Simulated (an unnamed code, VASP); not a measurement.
# LaCrGe3: VASP beside the unnamed code

One calculation is typed for both programs; each brings its own data sets and cutoff. How far apart do they land?

Method: plane waves, with VASP 6.6.1 beside it; single point at PBEsol, DFT+U, in the unnamed code.

### 1. The structure

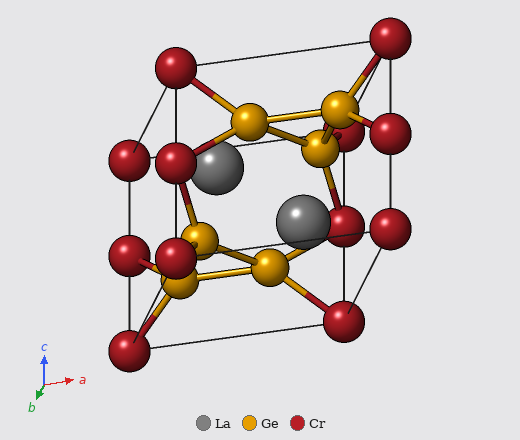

The cell as given, from a free direction (lanthanum grey, germanium orange, chromium red). Bonds to atoms that aren't drawn are left out. Some periodic images of atoms are drawn too.

### 2. VASP: single point, PBEsol, DFT+U

With cell and atoms fixed, the geometry can't cause a difference; cores, projectors, grids and the points listed under the comparison can.

Lines of VASP's logs that name or quote its potential files are left out.

Input file INCAR:

```
SYSTEM = LaCrGe3
PREC = Normal
ENCUT = 380
EDIFF = 1E-06
NELM = 150
ISMEAR = 0
SIGMA = 0.05
LREAL = .FALSE.
ALGO = Normal
GGA = PS
NBANDS = 80
LDAU = .TRUE.
LDAUTYPE = 2
LDAUL = -1 -1 2
LDAUU = 0 0 5
LDAUJ = 0 0 0
LDAUPRINT = 1
LASPH = .TRUE.
LMAXMIX = 6
LORBIT = 11
LWAVE = .FALSE.
LCHARG = .FALSE.
KPAR = 2
AMIX = 0.2
BMIX = 1E-04
AMIX_MAG = 0.8
BMIX_MAG = 1E-04
```

Input file POSCAR:

```
LaCrGe3
1.0
    6.2004000000      0.0000000000      0.0000000000
   -3.1002000000      5.3697039136      0.0000000000
    0.0000000000      0.0000000000      5.7660000000
La Ge Cr
2 6 2
Direct
    0.6666666667      0.3333333333      0.2500000000
    0.3333333333      0.6666666667      0.7500000000
    0.3866999999      0.1933499999      0.7500000000
    0.1933499999      0.8066500001      0.2500000000
    0.8066500001      0.6133000001      0.7500000000
    0.6133000001      0.8066500001      0.2500000000
    0.8066500001      0.1933499999      0.7500000000
    0.1933499999      0.3866999999      0.2500000000
    0.0000000000      0.0000000000      0.5000000000
    0.0000000000      0.0000000000      0.0000000000
```

Input file KPOINTS:

```
Automatic mesh
0
Gamma
3 3 3
0 0 0
```

PAW data sets: La, Ge_d and Cr_pv (PBE family, release 64).

Started as:

```
$ mpirun -np 2 vasp_std
```

Numbers of over 12 decimals in the logs are rounded to 6 here.

Output:

```text
[banner, memory and clock lines left out]
running    2 mpi-ranks, on    1 nodes
 distrk:  each k-point on    1 cores,    2 groups
 distr:  one band on    1 cores,    1 groups

 POSCAR found type information on POSCAR LaGeCr
 POSCAR found :  3 types and      10 ions
|                                                                             |
|               ----> ADVICE to this user running VASP <----                  |
|                                                                             |
|     You enforced a specific xc type in the INCAR file but a different       |
|     [... a line on the potential file left out ...]
|     I HOPE YOU KNOW WHAT YOU ARE DOING!                                     |
|                                                                             |

 LDA part: xc-table for (Slater+PW92), standard interpolation
 POSCAR, INCAR and KPOINTS ok, starting setup
 FFT: planning ... GRIDC
 FFT: planning ... GRID_SOFT
 FFT: planning ... GRID
 WAVECAR not read
 entering main loop
       N       E                     dE             d eps       ncg     rms          rms(c)
DAV:   1     0.161051889542E+04    0.16105E+04   -0.43811E+04  1112   0.332E+03
DAV:   2     0.392345901429E+03   -0.12182E+04   -0.11383E+04   960   0.944E+02
DAV:   3     0.112774381423E+02   -0.38107E+03   -0.36148E+03   984   0.292E+02
DAV:   4    -0.568513146760E+02   -0.68129E+02   -0.64866E+02  1376   0.111E+02
DAV:   5    -0.620793481351E+02   -0.52280E+01   -0.51283E+01  1648   0.352E+01    0.291E+01
DAV:   6    -0.763256485579E+02   -0.14246E+02   -0.32306E+02  1448   0.435E+01    0.484E+01
DAV:   7    -0.529412421465E+02    0.23384E+02   -0.99502E+01  1552   0.431E+01    0.774E+00
DAV:   8    -0.536677570897E+02   -0.72651E+00   -0.12185E+01  1680   0.114E+01    0.664E+00
DAV:   9    -0.531937920685E+02    0.47397E+00   -0.39186E+00  1552   0.755E+00    0.300E+00
DAV:  10    -0.532669915911E+02   -0.73200E-01   -0.88134E-01  1640   0.352E+00    0.251E+00
DAV:  11    -0.532292522049E+02    0.37739E-01   -0.14928E-01  1576   0.175E+00    0.166E+00
DAV:  12    -0.532462859586E+02   -0.17034E-01   -0.28731E-01  1440   0.238E+00    0.692E-01
DAV:  13    -0.532564828072E+02   -0.10197E-01   -0.55940E-02  1408   0.146E+00    0.512E-01
DAV:  14    -0.532601170474E+02   -0.36342E-02   -0.11395E-02  1744   0.495E-01    0.457E-01
[...]
DAV:  21    -0.532945963897E+02   -0.25550E-02   -0.10880E-02  1224   0.268E-01    0.127E-01
DAV:  22    -0.532952888166E+02   -0.69243E-03   -0.48245E-03  1432   0.185E-01    0.101E-01
DAV:  23    -0.532957239203E+02   -0.43510E-03   -0.25599E-03  1592   0.105E-01    0.587E-02
DAV:  24    -0.532958676808E+02   -0.14376E-03   -0.16663E-03  1432   0.985E-02    0.408E-02
DAV:  25    -0.532958853498E+02   -0.17669E-04   -0.15888E-04  1208   0.546E-02    0.199E-02
DAV:  26    -0.532958931009E+02   -0.77511E-05   -0.73058E-05  1192   0.243E-02    0.861E-03
DAV:  27    -0.532958942310E+02   -0.11301E-05   -0.17764E-05  1016   0.127E-02    0.588E-03
DAV:  28    -0.532958941776E+02    0.53398E-07   -0.18057E-06   832   0.964E-03
   1 F= -.53295894E+02 E0= -.53289715E+02  d E =-.123578E-01
```

Hardware: 2 MPI ranks of Intel Xeon Platinum 8259CL at 2.50GHz (Skylake/Cascade Lake), shared host.

OUTCAR, selected parts (step 2):

```text
ion  position               nearest neighbor table
   1  0.667  0.333  0.250-   6 3.11   8 3.11   4 3.11   4 3.11   6 3.11   8 3.11   5 3.25   5 3.25
                             7 3.25   7 3.25   3 3.25   3 3.25
   2  0.333  0.667  0.750-   3 3.11   5 3.11   7 3.11   7 3.11   3 3.11   5 3.11   8 3.25   8 3.25
                             4 3.25   4 3.25   6 3.25   6 3.25
   3  0.387  0.193  0.750-   9 2.53  10 2.53   5 2.60   7 2.60   2 3.11   2 3.11   1 3.25   1 3.25

  LATTYP: Found a hexagonal cell.
 ALAT       =     6.2004000000
 C/A-ratio  =     0.9299400039

 Subroutine GETGRP returns: Found 24 space group operations
 (whereof 12 operations were pure point group operations)

The static configuration has the point symmetry D_3d.
 The point group associated with its full space group is D_6h.

 Found      6 irreducible k-points:

   k-points           NKPTS =      6   k-points in BZ     NKDIM =      6   number of bands    NBANDS=     80

   dimension x,y,z NGX =    30 NGY =   30 NGZ =   28
   dimension x,y,z NGXF=    60 NGYF=   60 NGZF=   56

   ENCUT  =  380.0 eV  27.93 Ry    5.28 a.u.   9.86  9.86  9.16*2*pi/ulx,y,z

   NELECT =     130.0000    total number of electrons

 k-points in reciprocal lattice and weights: Automatic mesh
   0.00000000  0.00000000  0.00000000       0.037
   0.33333333  0.00000000  0.00000000       0.222
   0.33333333  0.33333333  0.00000000       0.074
   0.00000000  0.00000000  0.33333333       0.074
   0.33333333  0.00000000  0.33333333       0.444
   0.33333333  0.33333333  0.33333333       0.148

atom =   9  type =  3  l = 2

 onsite density matrix

spin component  1

  0.5104  0.0000 -0.0000 -0.0803  0.0000
  0.0000  0.3284  0.0000 -0.0000 -0.0803
 -0.0000  0.0000  0.4355 -0.0000 -0.0000
 -0.0803 -0.0000 -0.0000  0.3284  0.0000
  0.0000 -0.0803 -0.0000  0.0000  0.5104

spin component  2

 occupancies and eigenvectors

  o =  0.2980  v =  0.0000  0.9353  0.0000 -0.0000  0.3537  0.0000  0.0000  0.0000  0.0000  0.0000      0.0000  0.0000  0.0000  0.0000  0.0000  0.0000  0.0000  0.0000  0.0000  0.0000
  o =  0.2980  v =  0.0000  0.0000  0.0000  0.0000  0.0000  0.0000  0.9353  0.0000 -0.0000  0.3537      0.0000  0.0000  0.0000  0.0000  0.0000  0.0000  0.0000  0.0000  0.0000  0.0000
  o =  0.2980  v =  0.0000  0.0000  0.0000  0.0000  0.0000 -0.3537  0.0000 -0.0000 -0.9353  0.0000      0.0000  0.0000  0.0000  0.0000  0.0000  0.0000  0.0000  0.0000  0.0000  0.0000
  o =  0.2980  v = -0.3537  0.0000 -0.0000 -0.9353  0.0000  0.0000  0.0000  0.0000  0.0000  0.0000      0.0000  0.0000  0.0000  0.0000  0.0000  0.0000  0.0000  0.0000  0.0000  0.0000
  o =  0.4355  v =  0.0000  0.0000 -1.0000  0.0000 -0.0000  0.0000  0.0000  0.0000  0.0000  0.0000      0.0000  0.0000  0.0000  0.0000  0.0000  0.0000  0.0000  0.0000  0.0000  0.0000
  o =  0.4355  v =  0.0000  0.0000  0.0000  0.0000  0.0000  0.0000  0.0000 -1.0000  0.0000 -0.0000      0.0000  0.0000  0.0000  0.0000  0.0000  0.0000  0.0000  0.0000  0.0000  0.0000
  o =  0.5408  v =  0.0000  0.0000  0.0000  0.0000  0.0000  0.0000 -0.3537 -0.0000  0.0000  0.9353      0.0000  0.0000  0.0000  0.0000  0.0000  0.0000  0.0000  0.0000  0.0000  0.0000
  o =  0.5408  v =  0.0000 -0.3537 -0.0000  0.0000  0.9353  0.0000  0.0000  0.0000  0.0000  0.0000      0.0000  0.0000  0.0000  0.0000  0.0000  0.0000  0.0000  0.0000  0.0000  0.0000
  o =  0.5408  v = -0.9353  0.0000  0.0000  0.3537  0.0000  0.0000  0.0000  0.0000  0.0000  0.0000      0.0000  0.0000  0.0000  0.0000  0.0000  0.0000  0.0000  0.0000  0.0000  0.0000
  o =  0.5408  v =  0.0000  0.0000  0.0000  0.0000  0.0000 -0.9353  0.0000  0.0000  0.3537  0.0000      0.0000  0.0000  0.0000  0.0000  0.0000  0.0000  0.0000  0.0000  0.0000  0.0000

atom =  10  type =  3  l = 2

 onsite density matrix

spin component  1

  0.5104  0.0000  0.0000  0.0803  0.0000
  0.0000  0.3284 -0.0000 -0.0000  0.0803
  0.0000 -0.0000  0.4355  0.0000 -0.0000
  0.0803 -0.0000  0.0000  0.3284 -0.0000
  0.0000  0.0803 -0.0000 -0.0000  0.5104

spin component  2

 occupancies and eigenvectors

  o =  0.2980  v =  0.0000 -0.9353  0.0000 -0.0000  0.3537  0.0000  0.0000  0.0000  0.0000  0.0000      0.0000  0.0000  0.0000  0.0000  0.0000  0.0000  0.0000  0.0000  0.0000  0.0000
  o =  0.2980  v =  0.0000  0.0000  0.0000  0.0000  0.0000  0.0000 -0.9353  0.0000 -0.0000  0.3537      0.0000  0.0000  0.0000  0.0000  0.0000  0.0000  0.0000  0.0000  0.0000  0.0000
  o =  0.2980  v =  0.0000  0.0000  0.0000  0.0000  0.0000 -0.3537  0.0000  0.0000  0.9353  0.0000      0.0000  0.0000  0.0000  0.0000  0.0000  0.0000  0.0000  0.0000  0.0000  0.0000
  o =  0.2980  v = -0.3537  0.0000  0.0000  0.9353  0.0000  0.0000  0.0000  0.0000  0.0000  0.0000      0.0000  0.0000  0.0000  0.0000  0.0000  0.0000  0.0000  0.0000  0.0000  0.0000
  o =  0.4355  v =  0.0000  0.0000  0.0000  0.0000  0.0000  0.0000 -0.0000 -1.0000  0.0000 -0.0000      0.0000  0.0000  0.0000  0.0000  0.0000  0.0000  0.0000  0.0000  0.0000  0.0000
  o =  0.4355  v =  0.0000 -0.0000 -1.0000  0.0000 -0.0000  0.0000  0.0000  0.0000  0.0000  0.0000      0.0000  0.0000  0.0000  0.0000  0.0000  0.0000  0.0000  0.0000  0.0000  0.0000
  o =  0.5408  v =  0.0000  0.3537 -0.0000  0.0000  0.9353  0.0000  0.0000  0.0000  0.0000  0.0000      0.0000  0.0000  0.0000  0.0000  0.0000  0.0000  0.0000  0.0000  0.0000  0.0000
  o =  0.5408  v =  0.0000  0.0000  0.0000  0.0000  0.0000  0.0000  0.3537 -0.0000  0.0000  0.9353      0.0000  0.0000  0.0000  0.0000  0.0000  0.0000  0.0000  0.0000  0.0000  0.0000
  o =  0.5408  v = -0.9353  0.0000 -0.0000 -0.3537  0.0000  0.0000  0.0000  0.0000  0.0000  0.0000      0.0000  0.0000  0.0000  0.0000  0.0000  0.0000  0.0000  0.0000  0.0000  0.0000
  o =  0.5408  v =  0.0000  0.0000  0.0000  0.0000  0.0000 -0.9353  0.0000 -0.0000 -0.3537  0.0000      0.0000  0.0000  0.0000  0.0000  0.0000  0.0000  0.0000  0.0000  0.0000  0.0000

 average (electrostatic) potential at core
       1 -95.4011       2 -95.4011       3 -70.4035       4 -70.4035       5 -70.4035
       6 -70.4035       7 -70.4035       8 -70.4035       9 -68.3102      10 -68.3102

 E-fermi :   8.4187

 k-point     1 :       0.0000    0.0000    0.0000
  band No.  band energies     occupation
    ...
     60       6.6949      2.00000
     61       6.6949      2.00000
     62       6.9073      2.00000
     63       7.8510      2.00000
     64       7.8510      2.00000
     65       8.7358      0.00000
     66       8.7358      0.00000
     67       8.7405      0.00000
     68       9.1976      0.00000
     69       9.1976      0.00000
    ...

 k-point     2 :       0.3333    0.0000    0.0000
  band No.  band energies     occupation
    ...
     60       6.7541      2.00000
     61       6.9851      2.00000
     62       7.0716      2.00000
     63       7.1453      2.00000
     64       7.9440      2.00000
     65       8.6187      0.00000
     66       8.8150      0.00000
     67       9.3460      0.00000
     68       9.5114      0.00000
     69       9.5415      0.00000
    ...

 k-point     3 :       0.3333    0.3333    0.0000
  band No.  band energies     occupation
    ...
     60       6.4424      2.00000
     61       7.0002      2.00000
     62       7.0002      2.00000
     63       7.8509      2.00000
     64       7.8509      2.00000
     65       8.7397      0.00000
     66       8.7397      0.00000
     67       8.9531      0.00000
     68       8.9531      0.00000
     69       9.1530      0.00000
    ...

 k-point     4 :       0.0000    0.0000    0.3333
  band No.  band energies     occupation
    ...
     61       7.5453      2.00000
     62       7.5453      2.00000
     63       7.7250      2.00000
     64       8.1611      2.00000
     65       8.1611      2.00000
     66       8.5792      0.00001
     67       8.5792      0.00001
     68       8.6634      0.00000
     69       9.5264      0.00000
     70       9.5264      0.00000
    ...

 k-point     5 :       0.3333    0.0000    0.3333
  band No.  band energies     occupation
    ...
     62       7.0576      2.00000
     63       7.5840      2.00000
     64       7.8150      2.00000
     65       8.1014      2.00000
     66       8.4261      0.83505
     67       9.0259      0.00000
     68       9.0725      0.00000
     69       9.4288      0.00000
     70       9.4422      0.00000
     71       9.7605      0.00000
    ...

 k-point     6 :       0.3333    0.3333    0.3333
  band No.  band energies     occupation
    ...
     62       6.7426      2.00000
     63       7.6686      2.00000
     64       7.6686      2.00000
     65       8.3121      1.99742
     66       8.3121      1.99742
     67       8.8279      0.00000
     68       9.2878      0.00000
     69       9.2878      0.00000
     70       9.5100      0.00000
     71       9.5215      0.00000
    ...

  Total       -4.5494792     -4.5494792     -8.2793691      0.0000000     -0.0000000      0.0000000
  in kB      -37.9688618    -37.9688618    -69.0976283      0.0000000     -0.0000000      0.0000000
  external PRESSURE =     -48.3451173 kB  Pullay stress =       0.0000000 kB

  energy-cutoff  :      380.00
  volume of cell :      191.98
      direct lattice vectors                 reciprocal lattice vectors
     6.200400000  0.000000000  0.000000000     0.161279917  0.093115004  0.000000000
    -3.100200000  5.369703914  0.000000000     0.000000000  0.186230007  0.000000000
     0.000000000  0.000000000  5.766000000     0.000000000  0.000000000  0.173430454

 POSITION                                       TOTAL-FORCE (eV/Angst)
 -----------------------------------------------------------------------------------
      3.10020      1.78990      1.44150         0.000000      0.000000      0.000000
     -0.00000      3.57980      4.32450         0.000000      0.000000      0.000000
      1.79827      1.03823      4.32450         0.117742      0.067978     -0.000000
     -1.30193      4.33147      1.44150         0.117742     -0.067978     -0.000000
      3.10020      3.29324      4.32450         0.000000     -0.135957     -0.000000
      1.30193      4.33147      1.44150        -0.117742     -0.067978      0.000000
      4.40213      1.03823      4.32450        -0.117742      0.067978      0.000000
     -0.00000      2.07646      1.44150        -0.000000      0.135957      0.000000
      0.00000      0.00000      2.88300         0.000000      0.000000      0.000000
      0.00000      0.00000      0.00000         0.000000      0.000000      0.000000
 -----------------------------------------------------------------------------------
    total drift:                               -0.000000      0.000000      0.000000

  FREE ENERGIE OF THE ION-ELECTRON SYSTEM (eV)
  ---------------------------------------------------
  free  energy   TOTEN  =       -53.2958941776 eV

  energy  without entropy=      -53.2835363396  energy(sigma->0) =      -53.28971526

 total charge
# of ion       s       p       d       f       tot
--------------------------------------------------
    1        2.023   5.615   0.759   0.201   8.598
    2        2.023   5.615   0.759   0.201   8.598
    3        1.145   1.223  10.031   0.000  12.399
    4        1.145   1.223  10.031   0.000  12.399
    5        1.145   1.223  10.031   0.000  12.399
    6        1.145   1.223  10.031   0.000  12.399
    7        1.145   1.223  10.031   0.000  12.399
    8        1.145   1.223  10.031   0.000  12.399
    9        0.286   6.270   4.195   0.000  10.751
   10        0.286   6.270   4.195   0.000  10.751
--------------------------------------------------
tot         11.488  31.106  70.094   0.402 113.089
```

The run ends at a pressure of -4.83 GPa, with forces up to 0.14 eV/Å.

(Part 1 of 2 ends here.)

[Lines on the potential files, build, host, timing and source positions are cut from VASP's logs without a mark.]

[Logs are printed without paths, hosts, clocks, repeated set-up lines and the standing remarks that a program may print on its own settings, such as how far it seeks lower states.]

[Hosts, paths, dates, database ids (printed as entryN), source tags and the programs' standing remarks are cut or masked in the printed files.]
